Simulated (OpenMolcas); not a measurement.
**Os³⁺ among point charges: CASSCF and CASPT2 levels and susceptibility**

Aim: the splitting of the states of Os³⁺ in the field of 6 point charges, its lowest levels with spin-orbit coupling and its magnetic susceptibility.

Method: state-averaged CASSCF and CASPT2, spin-orbit coupling by RASSI with atomic mean-field integrals. Code: OpenMolcas 26.06.

## 1. What is computed

* Species: Os³⁺ (osmium, Z = 76, 73 electrons)
* Basis: ANO-RCC-VDZP [7s6p4d2f1g], 68 functions
* Scalar Hamiltonian: DKH2, point nucleus
* Inactive shells: 1s 2s 2p 3s 3p 3d 4s 4p 4d 4f 5s 5p
* Active space: 5 electrons in 5 orbitals (5d)
* Some configurations of this space: 5d5
* Orbitals: optimised for each spin and parity, averaged over all roots

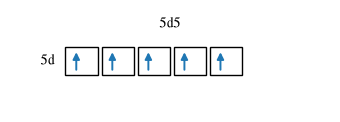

The shells outside the core, filled by Hund's rule for the drawing.

The ion sits among 6 point charges of -1 e arranged as a trigonal prism (D3h), 1.82 Å from the ion, with a polar angle of 51.1° against the regular 49.1°.

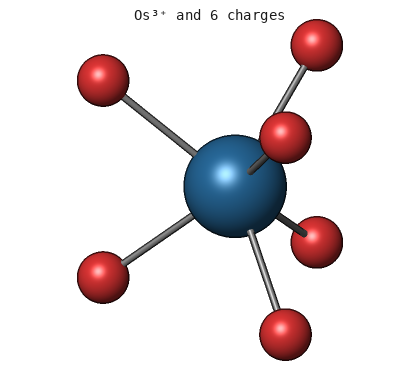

The ion and the point charges (red).

Each step is its own input file, run in one work folder so that later steps find the files of earlier ones. Labels, J, g values, rates, χT and fits are worked out afterwards by a script from the matrices that RASSI stores.

## 2. Basis and integrals

File a.inp:

```
&GATEWAY
Coord
1

Os 0.0 0.0 0.0
Basis=ANO-RCC-VDZP
Group=NoSym
NoMove
AngMom=0.0 0.0 0.0
AMFI
XField
6 Angstrom 0
1.415684 0.000000 1.143782 -1.000000
-0.707842 1.226018 1.143782 -1.000000
-0.707842 -1.226018 1.143782 -1.000000
1.415684 0.000000 -1.143782 -1.000000
-0.707842 1.226018 -1.143782 -1.000000
-0.707842 -1.226018 -1.143782 -1.000000
&SEWARD
```

Run with:

```console
$ OMP_NUM_THREADS=1 MOLCAS_MEM=1689 MOLCAS_PROJECT=a pymolcas a.inp > a.log
```

Standard output:

```text
Basis set label: OS.ANO-RCC...7S6P4D2F1G.

      Electronic valence basis set:
      ------------------
      Associated Effective Charge  76.000000 au
      Associated Actual Charge     76.000000 au
      Nuclear Model: Point charge

      Shell  nPrim  nBasis  Cartesian Spherical Contaminant
         s      24       7        X
         p      21       6        X
         d      15       4                 X
         f      11       2                 X
         g       4       1                 X
                  Relativistic Douglas-Kroll-Hess integrals:
                    - DKH order of Hamiltonian: 2
                    - DKH order of Properties : 0
                  Atomic mean-field integrals
```

## 3. CASSCF: sextets, 1 root

File a.inp:

```
&RASSCF
FileOrb=start.orb
Symmetry=1
Spin=6
nActEl=5 0 0
Inactive=34
Ras2=5
CIRoot=1 1 1
SDav=1
CIMx=300
Iter=120 100
PrWF=0.3
OrbListing=Nothing
MaxOrb=0
>>> COPY $Project.JobIph JOB001
```

start.orb holds the contracted functions of the basis, ordered by shell, or the orbitals of the step before.

Standard output, cut to the lines that bear on the results:

```text
[...]
      Number of active orbitals                  5
[...]
      Spin quantum number                      2.5
[...]
      Active orbitals                            5
[...]
      Number of CSFs                             1
      Number of root(s) required                 1
[...]
      Convergence after 12 iterations
[...]
      Natural orbitals and occupation numbers for root  1
      sym 1:   1.000000   1.000000   1.000000   1.000000   1.000000
::    RASSCF root number  1 Total energy: -17241.08152966
```

## 4. Reference wave functions, quartets, 24 roots

File a.inp:

```
&RASSCF
FileOrb=start.orb
Symmetry=1
Spin=4
nActEl=5 0 0
Inactive=34
Ras2=5
CIRoot=24 24 1
SDav=24
CIMx=300
Iter=120 100
PrWF=0.3
OrbListing=Nothing
MaxOrb=0
>>> COPY $Project.JobIph JOB002
```

Run with:

```console
$ OMP_NUM_THREADS=1 MOLCAS_MEM=1689 MOLCAS_PROJECT=a pymolcas a.inp > a.log
```

Standard output, cut to the lines that bear on the results:

```text
[...]
      Number of active orbitals                  5
[...]
      Spin quantum number                      1.5
[...]
      Active orbitals                            5
[...]
      Number of CSFs                            24
      Number of root(s) required                24
[...]
      Convergence after  9 iterations
[...]
      Natural orbitals and occupation numbers for root  1
      sym 1:   1.156619   0.195141   1.805624   0.843381   0.999235
      Natural orbitals and occupation numbers for root  2
      sym 1:   1.156619   0.843381   0.999235   0.195141   1.805624
      Natural orbitals and occupation numbers for root  3
      sym 1:   1.358557   0.641443   1.000000   0.641442   1.358558
::    RASSCF root number  1 Total energy: -17240.99753039
::    RASSCF root number  2 Total energy: -17240.99753039
::    RASSCF root number  3 Total energy: -17240.98493048
[...]
::    RASSCF root number 21 Total energy: -17240.87909201
::    RASSCF root number 22 Total energy: -17240.87873044
::    RASSCF root number 23 Total energy: -17240.87554701
::    RASSCF root number 24 Total energy: -17240.87554700
```

## 5. CASSCF: doublets, 75 roots

File a.inp:

```
&RASSCF
FileOrb=start.orb
Symmetry=1
Spin=2
nActEl=5 0 0
Inactive=34
Ras2=5
CIRoot=75 75 1
SDav=75
CIMx=300
Iter=120 100
PrWF=0.3
OrbListing=Nothing
MaxOrb=0
>>> COPY $Project.JobIph JOB003
```

Run with:

```console
$ OMP_NUM_THREADS=1 MOLCAS_MEM=1689 MOLCAS_PROJECT=a pymolcas a.inp > a.log
```

Standard output, cut to the lines that bear on the results:

```text
[...]
      Number of active orbitals                  5
[...]
      Spin quantum number                      0.5
[...]
      Active orbitals                            5
[...]
      Number of CSFs                            75
      Number of root(s) required                75
[...]
      Convergence after  8 iterations
[...]
      Natural orbitals and occupation numbers for root  1
      sym 1:   0.965301   0.123850   1.938126   0.124842   1.847882
      Natural orbitals and occupation numbers for root  2
      sym 1:   1.847885   0.124842   1.938123   0.123850   0.965300
      Natural orbitals and occupation numbers for root  3
      sym 1:   1.185279   0.548641   1.532157   0.548642   1.185280
::    RASSCF root number  1 Total energy: -17240.96177982
::    RASSCF root number  2 Total energy: -17240.96177982
::    RASSCF root number  3 Total energy: -17240.94447954
[...]
::    RASSCF root number 27 Total energy: -17240.89025681
::    RASSCF root number 28 Total energy: -17240.89025681
::    RASSCF root number 29 Total energy: -17240.88938061
::    RASSCF root number 30 Total energy: -17240.88938061
```

## 6. State interaction with spin-orbit coupling

File a.inp:

```
&RASSI
NrOfJobIphs=3 1 24 75
1
1 2 3 4 5 6 7 8 9 10 11 12 13 14 15 16 17 18 19 20 21 22 23 24
1 2 3 4 5 6 7 8 9 10 11 12 13 14 15 16 17 18 19 20 21 22 23 24 25 26 27
28 29 30 31 32 33 34 35 36 37 38 39 40 41 42 43 44 45 46 47 48 49 50 51
52 53 54 55 56 57 58 59 60 61 62 63 64 65 66 67 68 69 70 71 72 73 74 75
IphNames
JOB001
JOB002
JOB003
EJob
SpinOrbit
DIPRint=1.0
SOCoupling=1000.0
Subsets=2
Property=9
'ANGMOM' 1 'ANGMOM' 2 'ANGMOM' 3 'MLTPL  1' 1 'MLTPL  1' 2 'MLTPL  1' 3
'AMFI' 1 'AMFI' 2 'AMFI' 3
SOProperty=3
'ANGMOM' 1 'ANGMOM' 2 'ANGMOM' 3
```

Standard output:

```text
SPIN-FREE ENERGIES:
  (Shifted by EMIN (a.u.) =     -17241.0815296584)

 SF State       Relative EMIN(au)   Rel lowest level(eV)    D:o, cm**(-1)      L_eff

     1             0.0000000000        0.0000000000              0.0000         0.0
     2             0.0839992676        2.2857365162          18435.7083         3.1
     3             0.0839992733        2.2857366708          18435.7095         3.1
     4             0.0965991832        2.6285976862          21201.0701         3.8
     5             0.0973672658        2.6494982761          21369.6448         3.8
     6             0.1094536941        2.9783867467          24022.3092         4.0
     7             0.1104109696        3.0044355395          24232.4069         3.9
     8             0.1104109701        3.0044355525          24232.4070         3.9
     9             0.1133417602        3.0841864133          24875.6410         3.9
    10             0.1133417609        3.0841864346          24875.6412         3.9
    11             0.1192683867        3.2454581361          26176.3852         2.4
    12             0.1192683913        3.2454582634          26176.3862         2.4
    26             0.1197498390        3.2585591218          26282.0518         4.8
    27             0.1197498424        3.2585592143          26282.0525         4.8
    13             0.1318038092        3.5865643601          28927.5924         2.1
    14             0.1318038098        3.5865643760          28927.5926         2.1
    15             0.1320906540        3.5943698065          28990.5476         1.0
    28             0.1370501169        3.7293236649          30079.0239         5.4
    29             0.1379079166        3.7526655845          30267.2892         5.4
    30             0.1403550515        3.8192555184          30804.3732         5.7
    31             0.1403550515        3.8192555184          30804.3732         5.7
    32             0.1411339522        3.8404504846          30975.3221         5.4
    33             0.1411339584        3.8404506538          30975.3235         5.4
    16             0.1413565563        3.8465078526          31024.1781         2.0
    34             0.1496062049        4.0709922251          32834.7667         5.6
    35             0.1512954427        4.1169587278          33205.5115         3.1
    36             0.1512954443        4.1169587716          33205.5119         3.1
    17             0.1574108937        4.2833686286          34547.6979         2.4
    18             0.1574109023        4.2833688620          34547.6998         2.4
    37             0.1595078038        4.3404284593          35007.9164         5.9
    38             0.1595078038        4.3404284593          35007.9164         5.9
    39             0.1598633704        4.3501039189          35085.9543         3.9
    40             0.1601315696        4.3574019918          35144.8172         3.9
    41             0.1622769959        4.4157820132          35615.6838         5.9
    42             0.1622804095        4.4158749043          35616.4331         5.9
    43             0.1739272246        4.7328008878          38172.6135         4.1
    44             0.1739272254        4.7328009086          38172.6137         4.1
    45             0.1759382500        4.7875236765          38613.9826         4.0
    46             0.1759382557        4.7875238319          38613.9838         4.0
    47             0.1789968718        4.8707530154          39285.2725         2.1
Eigenvalues of complex Hamiltonian:
   -----------------------------------
  (Shifted by EMIN (a.u.) =     -17241.0815296584)

 SO State       Relative EMIN(au)   Rel lowest level(eV)    D:o, cm**(-1)     J-value

     1            -0.0151587285        0.0000000000              0.0000         1.2
     2            -0.0151587285        0.0000000000              0.0000         1.2
     3            -0.0134728077        0.0458762423            370.0168         2.1
     4            -0.0134728077        0.0458762423            370.0168         2.1
     5            -0.0130786305        0.0566023523            456.5288         2.5
     6            -0.0130786305        0.0566023523            456.5288         2.5
     7             0.0511703737        1.8049068199          14557.5553         2.2
     8             0.0511703737        1.8049068199          14557.5553         2.2
     9             0.0616143674        2.0891023659          16849.7469         2.8
    10             0.0616143674        2.0891023659          16849.7469         2.8
    11             0.0714183781        2.3558830875          19001.4786         3.0
    12             0.0714183781        2.3558830875          19001.4786         3.0
    13             0.0746465636        2.4437264902          19709.9834         3.3
    14             0.0746465636        2.4437264902          19709.9834         3.3
    15             0.0787658943        2.5558191891          20614.0720         2.8
    16             0.0787658943        2.5558191891          20614.0720         2.8
    17             0.0789645204        2.5612240816          20657.6654         2.3
    18             0.0789645204        2.5612240816          20657.6654         2.3
    19             0.0807170559        2.6089130006          21042.3024         2.4
    20             0.0807170559        2.6089130006          21042.3024         2.4
    21             0.0826323013        2.6610294844          21462.6502         2.6
    22             0.0826323013        2.6610294844          21462.6502         2.6
    23             0.0896351529        2.8515867847          22999.5985         3.6
    24             0.0896351529        2.8515867847          22999.5985         3.6
    25             0.0902983928        2.8696344623          23145.1628         3.9
    26             0.0902983928        2.8696344623          23145.1628         3.9
    27             0.0923187962        2.9246124377          23588.5901         4.0
    28             0.0923187962        2.9246124377          23588.5901         4.0
    29             0.0925680726        2.9313955941          23643.3000         4.1
    30             0.0925680726        2.9313955941          23643.3000         4.1
    31             0.0931539316        2.9473376299          23771.8812         3.1
    32             0.0931539316        2.9473376299          23771.8812         3.1
    33             0.0982101129        3.0849233316          24881.5847         3.5
    34             0.0982101129        3.0849233316          24881.5847         3.5
    35             0.0993838568        3.1168625309          25139.1917         2.1
    36             0.0993838568        3.1168625309          25139.1917         2.1
    37             0.0996627162        3.1244506811          25200.3942         2.7
    38             0.0996627162        3.1244506811          25200.3942         2.7
    39             0.1001041805        3.1364635378          25297.2845         3.4
    40             0.1001041805        3.1364635378          25297.2845         3.4
    41             0.1007724506        3.1546480948          25443.9528         3.6
Weights of the five most important spin-orbit-free states for each spin-orbit state.

 SO State  Total energy (au)           Spin-free states, spin, and weights
 -------------------------------------------------------------------------------------------------------
    1        -0.015159       1 2.5  0.8518    2 1.5  0.0432    3 1.5  0.0432   17 1.5  0.0175   18 1.5  0.0175
    2        -0.015159       1 2.5  0.8518    2 1.5  0.0432    3 1.5  0.0432   17 1.5  0.0175   18 1.5  0.0175
    3        -0.013473       1 2.5  0.8878   15 1.5  0.0325    3 1.5  0.0225    2 1.5  0.0225   17 1.5  0.0124
    4        -0.013473       1 2.5  0.8878   15 1.5  0.0325    3 1.5  0.0225    2 1.5  0.0225   17 1.5  0.0124
    5        -0.013079       1 2.5  0.8919   15 1.5  0.0504    2 1.5  0.0147    3 1.5  0.0147   18 1.5  0.0090
    6        -0.013079       1 2.5  0.8919   15 1.5  0.0504    2 1.5  0.0147    3 1.5  0.0147   18 1.5  0.0090
    7         0.051170       2 1.5  0.1381    3 1.5  0.1381   26 0.5  0.1011   27 0.5  0.1011    1 2.5  0.0826
    8         0.051170       2 1.5  0.1381    3 1.5  0.1381   26 0.5  0.1011   27 0.5  0.1011    1 2.5  0.0826
    9         0.061614       2 1.5  0.2644    3 1.5  0.2644   35 0.5  0.0803   36 0.5  0.0803   48 0.5  0.0385
   10         0.061614       2 1.5  0.2644    3 1.5  0.2644   35 0.5  0.0803   36 0.5  0.0803   48 0.5  0.0385
   11         0.071418       3 1.5  0.3435    2 1.5  0.3435    1 2.5  0.0406   14 1.5  0.0368   13 1.5  0.0368
   12         0.071418       3 1.5  0.3435    2 1.5  0.3435    1 2.5  0.0406   14 1.5  0.0368   13 1.5  0.0368
```

These steps: 47 s of run time, 1 thread of Arm Neoverse N1, shared host.

States without spin-orbit coupling:

| state | degeneracy | E (cm-1) | free-ion L (%) |
| --- | --- | --- | --- |
| 6A1 | 1 | 0 | S (100) |
| 4E | 2 | 18436 | G (61) |
| 4A2 | 1 | 21201 | G (85) |
| 4A1 | 1 | 21370 | G (85) |
| 4A1 | 1 | 24022 | G (100) |
| 4E | 2 | 24232 | G (97) |
| 4E | 2 | 24876 | G (100) |
| 4E | 2 | 26176 | D (70) |
| 2E | 2 | 26282 | I (44) |
| 4E | 2 | 28928 | D (97) |
| 4A2 | 1 | 28991 | P (100) |
| 2A1 | 1 | 30079 | I (70) |
| 2A2 | 1 | 30267 | I (71) |
| 2E | 2 | 30804 | I (73) |
| 2E | 2 | 30975 | I (71) |
| 4A1 | 1 | 31024 | D (100) |
| 2A1 | 1 | 32835 | I (82) |
| 2E | 2 | 33206 | D (52) |
| 4E | 2 | 34548 | P (61) |
| 2E | 2 | 35008 | I (100) |
| 2A1 | 1 | 35086 | F (42) |
| 2A2 | 1 | 35145 | F (43) |
| 2A1 | 1 | 35616 | I (100) |
| 2A2 | 1 | 35616 | I (100) |

With spin-orbit coupling:

```csv
E (cm-1),Degeneracy,Label,2S+1,g
0.0,2,E1/2,6,0.00 0.00 9.67
370.0,2,E3/2,6,0.00 0.00 5.84
456.5,2,E1/2,6,1.94 5.85 5.85
14558,2,E1/2,4,0.00 0.00 6.44
16850,2,E1/2,4,0.37 0.86 0.86
19001,2,E3/2,4,0.00 0.00 3.50
19710,2,E1/2,4,0.44 0.44 3.56
20614,2,E3/2,4,0.00 0.00 2.34
20658,2,E1/2,4,0.84 0.84 7.49
21042,2,E1/2,4,0.84 0.84 4.63
21463,2,E3/2,4,0.00 0.00 11.68
23000,2,E3/2,4,0.00 0.00 4.43
23145,2,E1/2,4,0.64 1.85 1.85
23589,2,E1/2,4,2.84 2.84 7.05
23643,2,E1/2,4,2.65 2.65 4.73
23772,2,E3/2,4,0.00 0.00 2.89
24882,2,E1/2,4,1.15 1.15 1.39
25139,2,E1/2,4,0.10 0.10 12.60
25200,2,E3/2,4,0.00 0.00 9.36
25297,2,E1/2,4,0.03 0.03 3.18
25444,2,E1/2,4,0.92 0.92 1.69
26038,2,E3/2,4,0.00 0.00 3.25
26196,2,E1/2,4,0.19 0.19 6.98
26866,2,E1/2,4,0.01 0.01 6.17
```

The table of states holds 24 of 67 computed; the rest, higher up, is left out. Labels of spin-orbit levels are those of the rotation subgroup (D3 for D3h). Principal g values are given for doublets only; a zero marks a field direction without first-order Zeeman splitting.

Powder χT (cm³ K/mol): 2.93 at 2 K, 2.95 at 5 K, 2.97 at 10 K, 3.01 at 20 K, 3.15 at 50 K, 3.36 at 100 K, 3.56 at 150 K, 3.71 at 200 K, 3.82 at 250 K, 3.90 at 300 K.

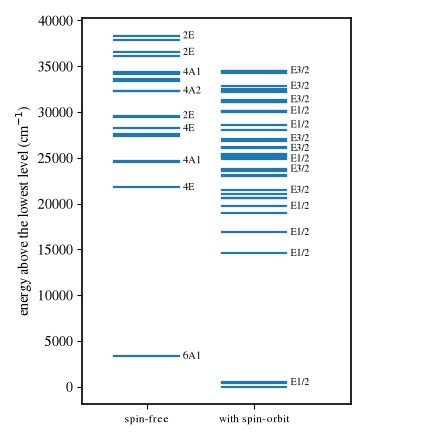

The states in the field without (left) and with (right) spin-orbit coupling.

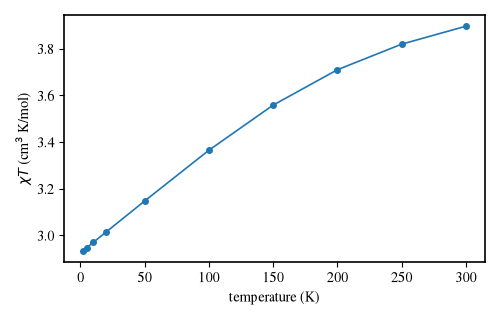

χT against temperature.

(Part 1 of 2 ends here.)
